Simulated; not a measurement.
# Where the states of 1T-HfS₂ monolayer compressed by 1 % lie

1T-HfS₂ monolayer compressed by 1 %, a = 3.603 Å in the plane. Calculated with the PBEsol functional (a plane-wave cutoff of 420 eV and 12 × 12 × 1 k-points). The curves are smoothed (Gaussian, σ = 0.14 eV). Zero is the top of the valence band.

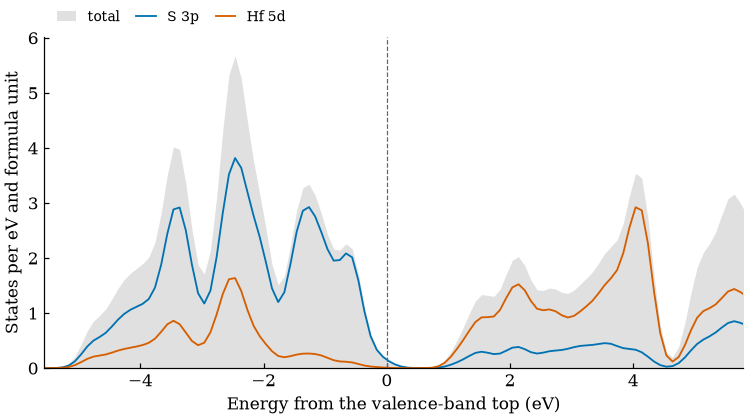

At the top of the valence band, within 1 eV of its edge, the states are nearly all S 3p (92 %). Above the gap of 1.1 eV, the first 1.5 eV of empty states are mainly Hf 5d (73 %) with S 3p (20 %). The highest peak of filled states in the plot, at about −2.5 eV, is mainly S 3p (68 %) with Hf 5d (28 %). The upper valence band spans 5.0 eV and holds 12 electrons per formula unit.

PBEsol as a rule gives too small a gap. The run has no spin–orbit coupling, which matters for Hf.

Measured cost: 4 s on 4 threads of Arm Neoverse V2, shared host (SCF, states at listed k-points and DOS, PBEsol, HfS2, 3 atoms, k-mesh 12×12×1, cutoff 420 eV).
